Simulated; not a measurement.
# SiGeH2 (singlet): correlated methods under varied settings at a displaced geometry (v2)

What do other methods and options give for SiGeH2 (singlet) at this geometry, and how long do they take?

Computed with an electronic-structure code, Gaussian basis. Level: the settings change from run to run.

16 further runs of the same task are left out: 4 that didn't finish, 12 set aside as unsound or not needed.

### 1 What is computed

The geometry is a PBE0/def2-TZVP stationary point (not a proven minimum) with its atoms shifted at random (size 0.100 Å). No spin-orbit coupling is included. The filled d shell of Ge may be among the frozen orbitals whatever the setting's name suggests; the logs give the count.

4 atoms, charge 0, spin multiplicity 1.

Atoms are counted from 1 here; the program's logs count them from 0.

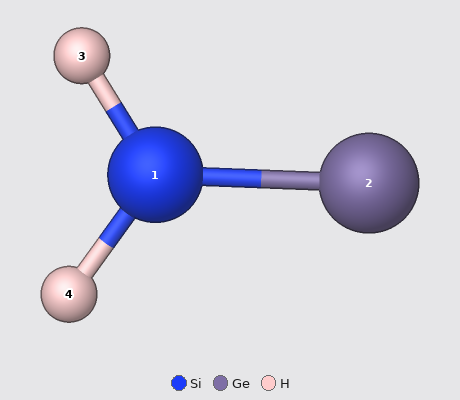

The structure; silicon blue, germanium purple, hydrogen pink; atoms are numbered from 1 in the order of the file.

### 2 CCSD on UHF/cc-pVDZ

in.yaml

```yaml
crystal:
  periodic: [false, false, false]
  atoms:
    - {symbol: Si, position_ang: [0.117485, -0.004906, 1.569406]}
    - {symbol: Ge, position_ang: [-0.047389, 0.003467, -0.673833]}
    - {symbol: H, position_ang: [0.029232, 1.204087, 2.406536]}
    - {symbol: H, position_ang: [0.112340, -1.317269, 2.424750]}
basis:
  gaussian: {orbitals: cc-pVDZ}
magnetization: {spin_polarized: true, initial_magnetization: 0}
correlation: {method: ccsd, electrons: outside_noble_gas}
scf: {lower_state_search: off}
```

On the command line:

```sh
$ dft run in.yaml --threads 1 --pin off --events-out ev --progress --plain --max-ram 2393MiB
```

Output, shortened:

```text
Functional definition: HF
  name "HF"
  cite "Fock, Z. Phys. 61, 126 (1930) doi:10.1007/BF01340294"
  parent pbe
[...]
599 factors; integrals over basis functions are off by at most 1.3e-3 eV
[...]
mean field -64364.50899516 eV, -2365.3520777411 hartree, gradient 2.9e-6 eV, S^2 0.000000; 0 other end points of the search recorded, 0 dependent functions left out
19 core orbitals not correlated: weight in the atoms' cores, before any rotation towards them, 1.000 or more for the frozen orbitals, at most 0.000 for the correlated occupied ones
reference -64364.50899516 eV, -2365.3520777411 hartree; 5, 5 occupied and 31, 31 virtual orbitals, 599 factors
second order -4.52926369 eV of doubles, -0.00000000 eV of singles
cycle   1  -5.21346809 eV  change   -6.8e-1 eV  update   8.8e-2
[...]
cycle  10  -5.56810315 eV  change    6.4e-6 eV  update   1.0e-5
Total energy: -64370.07709831 eV, -2365.5567017577 hartree
Checks for a lower state left out: stability, starts, cluster_reference, orbital_swaps, neighbouring_geometries, increment
```

Run time: 1.3 s. Hardware: 1 thread of Arm Neoverse V1, shared host.

From the report: ⟨S²⟩ of the determinant 0.000 (pure singlet: 0.00); correlation -5.5681 eV; T1 0.020; largest double amplitude 0.17.

### 3 CCSD(T) on RHF/def2-TZVP

in.yaml

```yaml
crystal:
  periodic: [false, false, false]
  atoms:
    - {symbol: Si, position_ang: [0.117485, -0.004906, 1.569406]}
    - {symbol: Ge, position_ang: [-0.047389, 0.003467, -0.673833]}
    - {symbol: H, position_ang: [0.029232, 1.204087, 2.406536]}
    - {symbol: H, position_ang: [0.112340, -1.317269, 2.424750]}
basis:
  gaussian: {orbitals: def2-TZVP}
magnetization: {spin_polarized: false}
hamiltonian: {pseudopotentials: {relativity: none}}
correlation: {method: ccsd_t, electrons: outside_noble_gas}
scf: {lower_state_search: full}
```

Launched as before.

Output, shortened:

```text
Functional definition: HF
  name "HF"
  cite "Fock, Z. Phys. 61, 126 (1930) doi:10.1007/BF01340294"
  parent pbe
[...]
644 factors; integrals over basis functions are off by at most 1.1e-3 eV
[...]
mean field -64365.59621538 eV, -2365.3920323471 hartree, gradient 7.9e-6 eV, S^2 0.000000; 1 other end points of the search recorded, 0 dependent functions left out; unrestricted orbitals would lower it
determinant -64365.59621538 eV, -2365.3920323471 hartree, with singles and doubles -64372.05104888 eV, -2365.6292431031 hartree
determinant -64363.06275016 eV, -2365.2989292174 hartree, with singles and doubles -64369.24465785 eV, -2365.5261101349 hartree
19 core orbitals not correlated: weight in the atoms' cores, before any rotation towards them, 1.000 or more for the frozen orbitals, at most 0.000 for the correlated occupied ones
reference -64365.59621538 eV, -2365.3920323471 hartree; 5, 5 occupied and 73, 73 virtual orbitals, 644 factors
second order -5.35010626 eV of doubles, -0.00000000 eV of singles
cycle   1  -6.34347042 eV  change   -3.0e-1 eV  update   2.2e-2
[...]
cycle   9  -6.35787937 eV  change    3.3e-6 eV  update   5.5e-6
perturbative correction -0.32265456 eV, -0.0118573363 hartree
Total energy: -64372.27674931 eV, -2365.6375374408 hartree
```

Run time: 4.2 s. Hardware: 1 thread of Arm Neoverse V1, shared host.

From the report: correlation -6.6805 eV; T1 0.020; largest double amplitude 0.15.

### 4 MRCISD+Q(relaxed)(4,2)/STO-3G

in.yaml

```yaml
crystal:
  periodic: [false, false, false]
  atoms:
    - {symbol: Si, position_ang: [0.117485, -0.004906, 1.569406]}
    - {symbol: Ge, position_ang: [-0.047389, 0.003467, -0.673833]}
    - {symbol: H, position_ang: [0.029232, 1.204087, 2.406536]}
    - {symbol: H, position_ang: [0.112340, -1.317269, 2.424750]}
basis:
  gaussian: {orbitals: STO-3G}
correlation: {method: fic_mrcisd_q_relaxed, electrons: valence, active_space: {window: {electrons: 4, orbitals: 2}}}
accuracy: high
```

Same command.

Output, shortened:

```text
Functional definition: HF
  name "HF"
  cite "Fock, Z. Phys. 61, 126 (1930) doi:10.1007/BF01340294"
  parent pbe
[...]
417 factors; integrals over basis functions are off by at most 9.6e-9 eV
[...]
mean field -63629.94048983 eV, -2338.3571830786 hartree, gradient 2.1e-8 eV, S^2 0.000000; 0 other end points of the search recorded, 0 dependent functions left out; unrestricted orbitals would lower it
reference -63629.94048983 eV, -2338.3571830786 hartree; 24, 24 occupied and 5, 5 virtual orbitals, 417 factors
state -63629.94048983 eV, -2338.3571830786 hartree
contracted CI cycle   1: correlation 0.00000000 eV, 0.0000000000 hartree, residual 9.37e0 eV
contracted CI cycle   2: correlation -2.83947072 eV, -0.1043486245 hartree, residual 2.29e0 eV
contracted CI cycle   3: correlation -3.05107212 eV, -0.1121248325 hartree, residual 9.76e-1 eV
contracted CI cycle   4: correlation -3.09038259 eV, -0.1135694654 hartree, residual 5.44e-1 eV
[...]
contracted CI cycle  12: correlation -3.10074321 eV, -0.1139502113 hartree, residual 9.60e-4 eV
contracted CI cycle  13: correlation -3.10074324 eV, -0.1139502122 hartree, residual 3.50e-4 eV
contracted CI cycle  14: correlation -3.10074324 eV, -0.1139502123 hartree, residual 1.47e-4 eV
contracted CI cycle  15: correlation -3.10074324 eV, -0.1139502123 hartree, residual 7.99e-5 eV
contracted CI cycle  16: correlation -3.10074324 eV, -0.1139502123 hartree, residual 2.87e-5 eV
contracted CI cycle  17: correlation -3.10074324 eV, -0.1139502123 hartree, residual 1.27e-5 eV
contracted CI cycle  18: correlation -3.10074324 eV, -0.1139502123 hartree, residual 4.69e-6 eV
contracted CI cycle  19: correlation -3.10074324 eV, -0.1139502123 hartree, residual 1.98e-6 eV
state -63629.94048983 eV, -2338.3571830786 hartree; corrected -63633.49901643 eV, -2338.4879565190 hartree
WARN: 2 active orbitals are nearly empty or full. The corrections depend on them more than the energy does, and are more stable in an active space without them
Total energy: -63633.49901643 eV, -2338.4879565190 hartree
```

Wall time 0.78 s (1 thread of Arm Neoverse V1, shared host).

From the report: 1 determinant; active occupations 2.00, 2.00. The report marks this result as in doubt.

### 5 CCSDT(Q) on RHF/cc-pVDZ

Changes to in.yaml since step 4:

```diff
@@ -8,4 +8,5 @@
 basis:
-  gaussian: {orbitals: STO-3G}
-correlation: {method: fic_mrcisd_q_relaxed, electrons: valence, active_space: {window: {electrons: 4, orbitals: 2}}}
+  gaussian: {orbitals: cc-pVDZ}
+magnetization: {spin_polarized: false}
+correlation: {method: ccsdt_q, electrons: outside_noble_gas}
 accuracy: high
```

Launched as before.

Output, shortened:

```text
Functional definition: HF
  name "HF"
  cite "Fock, Z. Phys. 61, 126 (1930) doi:10.1007/BF01340294"
  parent pbe
[...]
1136 factors; integrals over basis functions are off by at most 4.4e-9 eV
[...]
mean field -64364.50904379 eV, -2365.3520795280 hartree, gradient 1.6e-8 eV, S^2 0.000000; 2 other end points of the search recorded, 0 dependent functions left out; unrestricted orbitals would lower it
[...]
determinant -64364.50904379 eV, -2365.3520795280 hartree, with singles and doubles -64370.07719966 eV, -2365.5567054820 hartree
determinant -64361.89714014 eV, -2365.2560938395 hartree, with singles and doubles -64367.08046042 eV, -2365.4465773464 hartree
19 core orbitals not correlated: weight in the atoms' cores, before any rotation towards them, 1.000 or more for the frozen orbitals, at most 0.000 for the correlated occupied ones
reference -64364.50904379 eV, -2365.3520795280 hartree; 5, 5 occupied and 31, 31 virtual orbitals, 1136 factors
second order -4.52930254 eV of doubles, -0.00000000 eV of singles
cycle   1  -5.21346643 eV  change   -6.8e-1 eV  update   1.0e-1
[...]
cycle  34  -5.83449192 eV  change  -2.5e-12 eV  update  6.1e-10
perturbative correction -0.01815400 eV, -0.0006671470 hartree
Total energy: -64370.36168970 eV, -2365.5671602984 hartree
```

Wall time 19 s (1 thread of Arm Neoverse V1, shared host); peak memory 0.31 GiB.

From the report: correlation -5.8526 eV; T1 0.021; largest double amplitude 0.20.

### 6 CCSD(T)/def2-SVP

Changes to in.yaml since step 5:

```diff
@@ -8,5 +8,7 @@
 basis:
-  gaussian: {orbitals: cc-pVDZ}
+  gaussian: {orbitals: def2-SVP}
 magnetization: {spin_polarized: false}
-correlation: {method: ccsdt_q, electrons: outside_noble_gas}
-accuracy: high
+hamiltonian: {xc: {name: PBE0}}
+correlation: {method: ccsd_t, electrons: all}
+scf: {lower_state_search: full}
+output: {forces: true}
```

Same command.

Output, shortened:

```text
Functional definition: PBE0
  name "PBE0"
  cite "Adamo & Barone, J. Chem. Phys. 110, 6158 (1999) doi:10.1063/1.478522"
  cite "Perdew, Burke & Ernzerhof, Phys. Rev. Lett. 77, 3865 (1996) doi:10.1103/PhysRevLett.77.3865"
  parent pbe
[...]
587 factors; integrals over basis functions are off by at most 1.1e-3 eV
[...]
mean field -64406.02898464 eV, -2366.8779092111 hartree, gradient 6.9e-6 eV, S^2 0.000000; 0 other end points of the search recorded, 0 dependent functions left out; unrestricted orbitals would lower it
reference -64355.22016293 eV, -2365.0107194526 hartree; 24, 24 occupied and 36, 36 virtual orbitals, 587 factors
second order -9.89506735 eV of doubles, -0.36997371 eV of singles
cycle   1  -9.77105800 eV  change    4.8e-1 eV  update   9.8e-2
[...]
cycle  11  -10.29983563 eV  change   -5.8e-6 eV  update   2.7e-6
perturbative correction -0.45054596 eV, -0.0165572587 hartree
[...]
Total energy: -64365.97054452 eV, -2365.4057886893 hartree
Atom 0 at     0.117485    -0.004906     1.569406 Å, force    -0.048009    -1.213735     0.953821 eV/Å
Atom 1 at    -0.047389     0.003467    -0.673833 Å, force    -0.007615    -0.007701    -0.456193 eV/Å
Atom 2 at     0.029232     1.204087     2.406536 Å, force     0.020662     0.191993     0.162325 eV/Å
Atom 3 at     0.112340    -1.317269     2.424750 Å, force     0.034962     1.029444    -0.659953 eV/Å
Dipole moment:    -0.011723     0.019407    -0.013122 e Å
```

It took 36 s on 1 thread of Arm Neoverse V1, shared host; peak memory 0.36 GiB.

From the report: correlation -10.7504 eV; T1 0.008; largest double amplitude 0.17. The orbitals are Kohn-Sham ones, so correlation energy and T1 don't compare with those on Hartree-Fock orbitals.

### 7 All runs side by side

 † marks a result that the program doubts.

```tsv
level	correlated	functions	energy (eV)	time
CCSD on UHF/cc-pVDZ	outside noble gas	55	-64370.0771	1.3 s
CCSD(T) on RHF/def2-TZVP	outside noble gas	97	-64372.2767	4.2 s
MRCISD+Q(relaxed)(4,2)/STO-3G †	valence	29	-63633.4990	0.78 s
CCSDT(Q) on RHF/cc-pVDZ	outside noble gas	55	-64370.3617	19 s
CCSD(T)/def2-SVP (on PBE0 orbitals)	all	60	-64365.9705	36 s
```

### 8 Summary of results

| quantity | value |
| --- | --- |
| runs | 5 |
| quickest | MRCISD+Q(relaxed)(4,2)/STO-3G †, 0.78 s |
| slowest | CCSD(T)/def2-SVP (on PBE0 orbitals), 36 s |

Total energies in different bases, with other cores or another treatment of relativity can't be set against each other. CCSD(T)/def2-SVP (on PBE0 orbitals) took 46 times as long as MRCISD+Q(relaxed)(4,2)/STO-3G †; the jobs differ in more than the method.
